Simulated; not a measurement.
# SnI2 (model structure): what the settings do to the optical spectrum

Settings are changed, step by step, from a base run on SnI2 (model structure). The cell was made here by substitution or stacking, whether or not such a phase is known.

Program: an electronic-structure code. Level of theory: DFT, PBE, plane-wave PAW, default files, scalar-relativistic, independent-particle optical response without local fields. Results are calculated unless marked as measured.

**1. The structure**

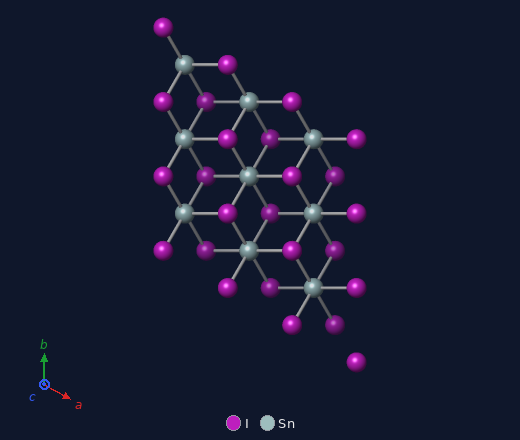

The cell as given, from above (iodine pink, tin teal). 3×3×1 cells are drawn. Bonds to atoms that aren't drawn are left out. Some periodic images of atoms are drawn too.

The cell holds 3 atoms: 2 I and 1 Sn. Cell: a = 4.307 Å, b = 4.307 Å, c = 30.882 Å, α = 90.0°, β = 90.0°, γ = 120.0°. All Ge replaced by Sn in a single layer of GeI2. Vacuum lies along c. The height across the vacuum is the one that the program set for its solve, not the one typed.

**2. Relaxation**

The structure was built or cut out here, so it is relaxed before any spectrum is computed.

This step: DFT, PBE, plane-wave PAW, default files, scalar-relativistic, relaxation.

input.yaml reads:

```yaml
crystal:
  lattice:
    - [4.30744472, 0.0, 0.0]
    - [-2.15372236, 3.73035656, 0.0]
    - [0.0, 0.0, 19.395]
  atoms:
    - { symbol: I, position: [0.0, 0.0, 0.59128295] }
    - { symbol: I, position: [0.66666667, 0.33333333, 0.40871705] }
    - { symbol: Sn, position: [0.33333333, 0.66666667, 0.5] }
  periodic: [true, true, false]
kpoints:
  mp_grid: { grid: [7, 7, 1] }
scf:
  occupations: { method: fermi_dirac, width: 0.05 }
hamiltonian:
  xc: pbe
  pseudopotentials: { kind: paw }
output:
  forces: true
  stress: true
relax:
  f_tol: 0.02
  max_steps: 50
  cell: {}
```

The run is started by

```
> dft run input.yaml --threads 4 --pin off --max-ram 8192MiB --backend cpu --events-out ev --progress --plain --runs-dir out
```

Numbers of over 12 decimals in the logs are rounded to 6 here.

Log:

```text
[...]
F+E_penalty+E_count = -21051.62087098 eV   max|allowed force component| = 2.315e-3 eV/Å   (the final SCF, on the basis selected at the relaxed cell)
  cell:  # Å, volume = 560.2570 Å³
    - [4.576964, 0.0, 0]
    - [-2.288482, 3.963767, 0]
    - [0, 0, 30.881731261]
  atoms:
    - { symbol: I, position: [2.217392493831788e-18, 0, 0.373763] }
    - { symbol: I, position: [0.666667, 0.333333, 0.254279] }
    - { symbol: Sn, position: [0.333333, 0.666667, 0.314021] }
[key lines of the parts left out:]
SCF converged after 9 iterations
Free energy (F): -21051.620871 eV
Fermi energy:    -4.930691 eV
P = ½ c Tr σ = 0.0020 N/m
```

Run time: 9.2 s. Hardware: 4 threads of Intel Xeon Platinum 8488C (Sapphire Rapids), shared host; peak memory 0.95 GiB.

With the open boundary the program solves in a cell lengthened to 30.9 Å along the normal; volumes below are of that cell.

Relaxation path:

| step | energy less that of the first step (eV) | largest force component (eV/Å) | volume (Å³) |
| --- | --- | --- | --- |
| 1 | 0.0000 | 0.9497 | 496.22 |
| 2 | -0.2325 | 0.0293 | 509.61 |
| 3 | -0.2604 | 0.0253 | 525.02 |
| 4 | -0.2842 | 0.0077 | 556.14 |
| 5 | -0.2845 | 0.0018 | 560.26 |
| 6* | -0.2861 | 0.0023 | 560.26 |

Relaxation steps marked * repeat the geometry before them on a plane-wave basis chosen anew for their cell, so energy and pressure can jump there.

Forces are held to the 12 operations that the run works with; a distortion that breaks them can't arise in this run.

| cell as run | before | after | change |
| --- | --- | --- | --- |
| a (Å) | 4.307 | 4.577 | +6.3 % |
| b (Å) | 4.307 | 4.577 | +6.3 % |

The atoms that moved most (Å, along periodic axes as changes of fractional coordinates times the final cell, across vacuum about the mean position):

```
atom     dx     dy      dz  length
  I2  0.000  0.000  -0.075   0.075
  I1  0.000  0.000   0.075   0.075
```

Final coordinates:

```
I Sn
1.0
     4.57696    0.00000    0.00000
    -2.28848    3.96377    0.00000
     0.00000    0.00000   30.88173
I Sn
2 1
Direct
  0.00000 0.00000 0.37376
  0.66667 0.33333 0.25428
  0.33333 0.66667 0.31402
```

The relaxation ends with a largest force component of 0.0023 eV/Å.

**3. Spectrum**

The spectrum is a sum over vertical transitions between filled and empty bands at the fixed density, so many empty bands are needed.

This step: DFT, PBE, plane-wave PAW, default files, scalar-relativistic, independent-particle optical response without local fields.

input.yaml reads:

```yaml
crystal:
  lattice:
    - [4.5769642946, 0.0, 0.0]
    - [-2.2884821473, 3.9637673513, 0.0]
    - [0.0, 0.0, 18.69]
  atoms:
    - { symbol: I, position: [0.0, 0.0, 0.5987125386] }
    - { symbol: I, position: [0.6666666667, 0.3333333333, 0.4012874614] }
    - { symbol: Sn, position: [0.3333333333, 0.6666666667, 0.5] }
kpoints:
  mp_grid: { grid: [7, 7, 1] }
scf:
  occupations: { method: fixed }
hamiltonian:
  xc: pbe
  pseudopotentials: { kind: paw }
output:
  optics:
    e_range: [0, 10]
    de: 0.05
    sigma: 0.15
    nscf_kmesh: { grid: [12, 12, 1] }
    bands: { spectra_wanted_up_to: 10 }
```

Log:

```text
[...]
Crystal: 3 atoms, lattice volume = 339.074 Å³
Basis set: ecut = 420 eV, 6657 PW (Γ)
Bands: 29, of which v1, the nominal top of the filled ones, is band 24 counted from 1 (23 counted from 0)
[...]
k-points: 8 of 49
[...]
SCF 1 converged in 9 iterations: F = -21051.620890 eV  dr2 = 6.77e-12
[...]
SCF converged after 9 iterations
Free energy (F): -21051.620890 eV
[...]
Fermi energy:    -1.998121 eV
[...]
(head of the table of spectra)
# eps_inf(xx yy zz) = 3.519044 3.519044 3.125727
# eps_inf_bands = all
# eps_inf_summed_bands(xx yy zz) = 3.467101 3.467101 3.074128
# eps_inf_completed(xx yy zz) = 3.519044 3.519044 3.125727
# k_sum = mesh_cells
# eps2_relative_error = 0.0009
# eps_inf_relative_error = 0.0038
# f_sum_n_eff(xx yy zz) = 19.336866 19.336866 19.340283 of n_electrons = 48.000000
# f_sum_n_eff_momentum_only(xx yy zz) = 15.495815 15.495815 15.532392
# n_bands = 58
# n_bands_set_by = photon_energy
# valid_up_to_ev = 14.217988
# evaluated_top_ev = 60.650000
# all_electron_strengths = true
# band_completion = completed
# lanczos_steps = 11
# wanted_up_to_ev = 10.000000
# change_inside_cells = 0.0015 (estimated)
```

The job ended after 19 s (4 threads; peak memory 1.1 GiB).

This step gave:

```
static polarisability along x                         : 3.747 Å
onset (0.5 % absorbance, or the direct gap if higher) : 2.439 eV
strongest absorbance peak                             : 3.903 eV
peak absorbance                                       : 21.16 %
least direct gap on the mesh                          : 2.438 eV
bands summed                                          : 58
spectra valid up to                                   : 14.22 eV
program's estimate of the k-sum error in Im epsilon   : 0.09 %
electrons in the f-sum                                : 19.34
```

The absorbance of the free sheet, E ∥ x or y has structure finer than the step of the table below, so its rows give means over 0.5 eV, whole bins alone (the curve runs from 0 to 10 eV). Peaks (eV: height): 3.90: 21.2, 4.65: 14.6, 7.40: 14.0, 9.60: 9.65.

Absorbance of the free sheet, E ∥ x or y against photon energy; means over each step:

```csv
photon energy (eV),"absorbance of the free sheet, E ∥ x or y (%)"
2.0,0.00106
2.5,1.18
3.0,9.60
3.5,17.5
4.0,18.3
4.5,12.8
5.0,10.9
5.5,2.32
6.0,4.16
6.5,3.02
7.0,5.36
7.5,12.3
8.0,9.82
8.5,7.84
9.0,7.67
9.5,9.15
```

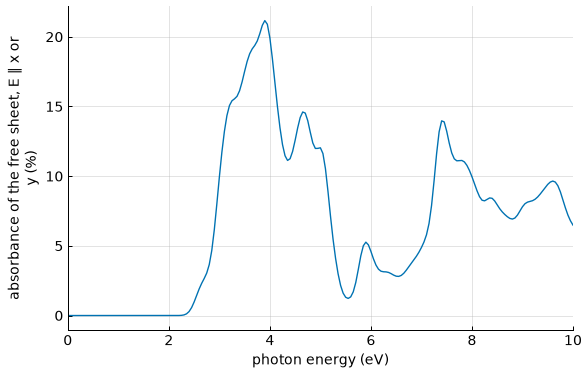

Absorbance of the free sheet, E ∥ x or y against photon energy.

**4. Coarser mesh, 6×6×1**

The spectrum is a sum over the zone, so the mesh is the first thing to converge.

input.yaml, as its differences from that of step 3:

```diff
@@ -21,3 +21,3 @@
     sigma: 0.15
-    nscf_kmesh: { grid: [12, 12, 1] }
+    nscf_kmesh: { grid: [6, 6, 1] }
     bands: { spectra_wanted_up_to: 10 }
```

Log:

```text
[...]
Crystal: 3 atoms, lattice volume = 339.074 Å³
Basis set: ecut = 420 eV, 6657 PW (Γ)
Bands: 29, of which v1, the nominal top of the filled ones, is band 24 counted from 1 (23 counted from 0)
[...]
k-points: 8 of 49
[...]
SCF 1 converged in 9 iterations: F = -21051.620890 eV  dr2 = 6.77e-12
[...]
SCF converged after 9 iterations
Free energy (F): -21051.620890 eV
[...]
Fermi energy:    -1.998121 eV
[...]
(head of the table of spectra)
# eps_inf(xx yy zz) = 3.518726 3.518726 3.125548
# eps_inf_bands = all
# eps_inf_summed_bands(xx yy zz) = 3.466937 3.466937 3.073677
# eps_inf_completed(xx yy zz) = 3.518726 3.518726 3.125548
# k_sum = mesh_cells
# eps2_relative_error = 0.0017
# eps_inf_relative_error = 0.0039
# f_sum_n_eff(xx yy zz) = 19.347231 19.347231 19.342615 of n_electrons = 48.000000
# f_sum_n_eff_momentum_only(xx yy zz) = 15.495980 15.495980 15.538892
# n_bands = 58
# n_bands_set_by = photon_energy
# valid_up_to_ev = 14.217988
# evaluated_top_ev = 60.650000
# all_electron_strengths = true
# band_completion = completed
# lanczos_steps = 12
# wanted_up_to_ev = 10.000000
# change_inside_cells = 0.0033 (estimated)
```

Wall time 9.7 s (4 threads); peak memory 1 GiB.

Read-outs, printed or worked out from the files:

| Property | Result |
| --- | --- |
| static polarisability along x | 3.746 Å |
| program's estimate of the k-sum error in Im epsilon | 0.17 % |
| electrons in the f-sum | 19.35 |

The absorbance of the free sheet has structure finer than the step of the table below, so its rows give means over 0.5 eV, whole bins alone (the curve runs from 0 to 10 eV). Peaks (eV: height): base run 3.90: 21.2, 4.65: 14.6, 7.40: 14.0, 9.60: 9.65; coarser mesh, 6×6×1 3.90: 21.2, 4.65: 14.6, 7.40: 14.0, 9.60: 9.65.

The runs together. Table of absorbance of the free sheet by photon energy; means over each step:

| photon energy (eV) | base run (%) | coarser mesh, 6×6×1 (%) |
| --- | --- | --- |
| 2.0 | 0.00106 | 0.00106 |
| 2.5 | 1.18 | 1.18 |
| 3.0 | 9.60 | 9.59 |
| 3.5 | 17.5 | 17.5 |
| 4.0 | 18.3 | 18.3 |
| 4.5 | 12.8 | 12.8 |
| 5.0 | 10.9 | 11.0 |
| 5.5 | 2.32 | 2.32 |
| 6.0 | 4.16 | 4.16 |
| 6.5 | 3.02 | 3.03 |
| 7.0 | 5.36 | 5.36 |
| 7.5 | 12.3 | 12.3 |
| 8.0 | 9.82 | 9.82 |
| 8.5 | 7.84 | 7.84 |
| 9.0 | 7.67 | 7.67 |
| 9.5 | 9.15 | 9.15 |

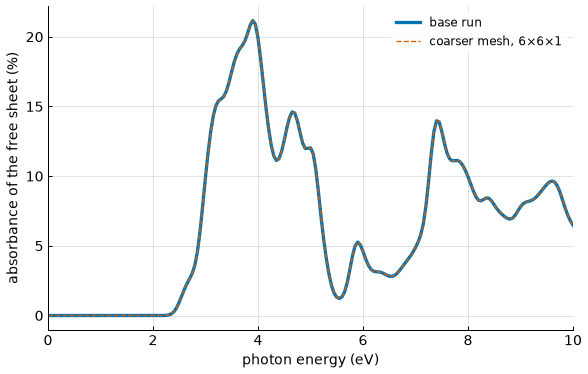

Absorbance of the free sheet against photon energy.

The static polarisability stays at 3.75 Å, the least direct gap stays at 2.44 eV, the onset stays at 2.44 eV and the strongest peak stays at 3.90 eV, in 52 % of the base run's time.

**5. Line width, 0.2 eV**

Only the lines' width or shape changes, not the transitions.

input.yaml, as its differences from that of step 4:

```diff
@@ -20,4 +20,4 @@
     de: 0.05
-    sigma: 0.15
-    nscf_kmesh: { grid: [6, 6, 1] }
+    sigma: 0.2
+    nscf_kmesh: { grid: [12, 12, 1] }
     bands: { spectra_wanted_up_to: 10 }
```

Log:

```text
[...]
Crystal: 3 atoms, lattice volume = 339.074 Å³
Basis set: ecut = 420 eV, 6657 PW (Γ)
Bands: 29, of which v1, the nominal top of the filled ones, is band 24 counted from 1 (23 counted from 0)
[...]
k-points: 8 of 49
[...]
SCF 1 converged in 9 iterations: F = -21051.620890 eV  dr2 = 6.77e-12
[...]
SCF converged after 9 iterations
Free energy (F): -21051.620890 eV
[...]
Fermi energy:    -1.998121 eV
[...]
(head of the table of spectra)
# eps_inf(xx yy zz) = 3.520572 3.520572 3.126599
# eps_inf_bands = all
# eps_inf_summed_bands(xx yy zz) = 3.469767 3.469767 3.076416
# eps_inf_completed(xx yy zz) = 3.520572 3.520572 3.126599
# k_sum = mesh_cells
# eps2_relative_error = 0.0007
# eps_inf_relative_error = 0.0038
# f_sum_n_eff(xx yy zz) = 19.485575 19.485575 19.489770 of n_electrons = 48.000000
# f_sum_n_eff_momentum_only(xx yy zz) = 15.564771 15.564771 15.602674
# n_bands = 59
# n_bands_set_by = photon_energy
# valid_up_to_ev = 14.347554
# evaluated_top_ev = 61.000000
# all_electron_strengths = true
# band_completion = completed
# lanczos_steps = 10
# wanted_up_to_ev = 10.000000
# change_inside_cells = 0.0010 (estimated)
```

Elapsed: 20 s, on 4 threads; peak memory 1.1 GiB; 73 s of CPU time.

Numbers from this step:

```
static polarisability along x                         : 3.749 Å
onset (0.5 % absorbance, or the direct gap if higher) : 2.438 eV
strongest absorbance peak                             : 3.873 eV
peak absorbance                                       : 20.41 %
bands summed                                          : 59
spectra valid up to                                   : 14.35 eV
program's estimate of the k-sum error in Im epsilon   : 0.07 %
electrons in the f-sum                                : 19.49
```

The absorbance of the free sheet has structure finer than the step of the table below, so its rows give means over 0.5 eV, whole bins alone (the curve runs from 0 to 10 eV). Peaks (eV: height): base run 3.90: 21.2, 4.65: 14.6, 7.40: 14.0, 9.60: 9.65; line width, 0.2 eV 3.85: 20.4, 7.45: 13.1.

The runs together. The absorbance of the free sheet by photon energy; means over each step:

```csv
photon energy (eV),base run (%),"line width, 0.2 eV (%)"
1.5,0,0
2.0,0.00106,0.00686
2.5,1.18,1.27
3.0,9.60,9.56
3.5,17.5,17.5
4.0,18.3,18.1
4.5,12.8,12.9
5.0,10.9,10.9
5.5,2.32,2.74
6.0,4.16,4.02
6.5,3.02,3.08
7.0,5.36,5.60
7.5,12.3,12.0
8.0,9.82,9.84
8.5,7.84,7.84
9.0,7.67,7.70
9.5,9.15,9.05
```

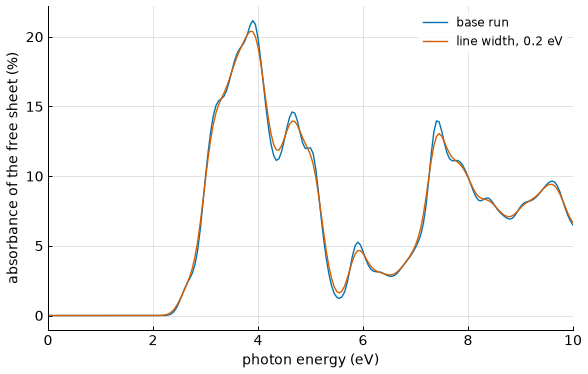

Absorbance of the free sheet against photon energy.

The static polarisability stays at 3.75 Å, the least direct gap stays at 2.44 eV, the onset stays at 2.44 eV and the strongest peak goes from 3.90 to 3.87 eV, at about the same cost.

**6. One more variant**

In this try the input is made faulty on purpose, to show what that does.

input.yaml, as its differences from that of step 5:

```diff
@@ -13,2 +13,4 @@
   occupations: { method: fixed }
+  n_extra_bands: 2
+  max_iter: 60
 hamiltonian:
@@ -20,4 +22,4 @@
     de: 0.05
-    sigma: 0.2
+    sigma: 0.15
     nscf_kmesh: { grid: [12, 12, 1] }
-    bands: { spectra_wanted_up_to: 10 }
+    bands: scf
```

Log:

```text
[...]
Crystal: 3 atoms, lattice volume = 339.074 Å³
Basis set: ecut = 420 eV, 6657 PW (Γ)
Bands: 26, of which v1, the nominal top of the filled ones, is band 24 counted from 1 (23 counted from 0)
Symmetry: 12 space group operations
[...]
k-points: 8 of 49
[...]
SCF iter   1: F=—  HF=-21051.620880 eV  |F-HF|=—  |Δ(HF+E_count)|=         —  Δρ=7.24e-4  dr2=6.54e-3  ethr=1.77e-3  ⟨swp⟩=5.2  Hψ=790  notcnv=0
[...]
SCF iter  10: F=-21051.620890 eV  HF=-21051.620890 eV  |F-HF|=2.18e-11  |Δ(HF+E_count)|=  5.09e-11  Δρ=1.23e-8  dr2=4.99e-13  ethr=1.00e-12  ⟨swp⟩=3.9  Hψ=600  notcnv=0
SCF 1 converged in 10 iterations: F = -21051.620890 eV  dr2 = 4.99e-13
[...]
NSCF: frozen V_eff on 19 k-points
[...]
SCF converged after 10 iterations
Free energy (F): -21051.620890 eV
[...]
Internal energy: -21051.620890 eV  (E = F + TS)
E sigma→0 (E₀):  -21051.620890 eV
Fermi energy:    -1.998120 eV
[...]
--- Band table (eV; the first three rows and the last of 8) ---
  k-point 0: bands = [... 20 lower, -3.1438, -2.9678, -2.9678, -2.3849, 0.0530, 0.9215]
  k-point 1: bands = [... 20 lower, -3.4083, -3.2730, -2.9145, -2.0477, 0.4835, 0.9975]
  k-point 2: bands = [... 20 lower, -3.7755, -3.2280, -2.9743, -2.1922, 0.7279, 1.4289]
  k-point 7: bands = [... 20 lower, -4.3381, -3.3670, -3.1745, -2.1051, 1.4077, 1.6058]
```

The job ended after 13 s (4 threads; peak memory 1 GiB).

Reading the cycles: dr2 is the Hartree energy of the density residual (eV), the measure of convergence; HF is the Harris–Foulkes estimate of the energy, which meets the free energy F at convergence.

The run finished. A setting was moved off its sound value on purpose, so it serves as a test and not as the result.

The fault put into the input: too few empty bands for the window (output.optics.bands = "scf" and scf.n_extra_bands = 2).

The cure is to go back to the base run's input.

The static polarisability goes from 3.75 to 2.42 Å, the least direct gap stays at 2.44 eV and the onset stays at 2.44 eV, in 72 % of the base run's time.

The runs together. Table of absorbance of the free sheet by photon energy; read off at these points:

```
photon energy (eV)  sound run (%)  this run (%)
              2.00              0        2.2e-6
              2.50          0.964             -
              3.00           9.93             -
              3.50           17.5             -
              3.90           21.2             -
              4.00           19.9             -
              4.50           12.6             -
              4.65           14.6             -
              5.00           12.0             -
              5.50           1.31             -
              5.90           5.26             -
              6.00           4.60             -
              6.50           2.82             -
              7.00           4.88             -
              7.40           14.0             -
              7.50           13.2             -
              8.00           9.96             -
              8.50           7.94             -
              9.00           7.81             -
              9.50           9.41             -
              9.60           9.65             -
             10.00           6.49             -
```

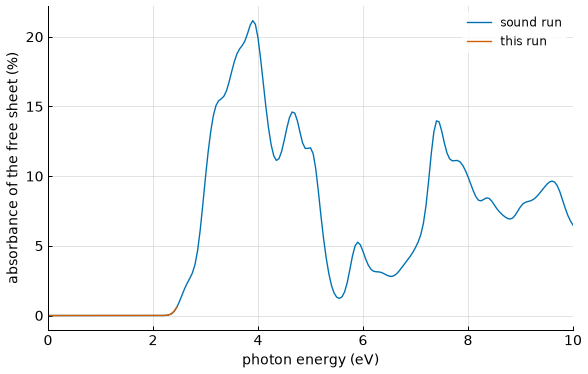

Absorbance of the free sheet, plotted against photon energy.

(Continued in part 2 of 2.)

[Logs are printed without paths, hosts, clocks, repeated set-up lines and the standing remarks that a program may print on its own settings, such as how far it seeks lower states.]

[Hosts, paths, dates, database ids (printed as entryN), source tags and the programs' standing remarks are cut or masked in the printed files.]
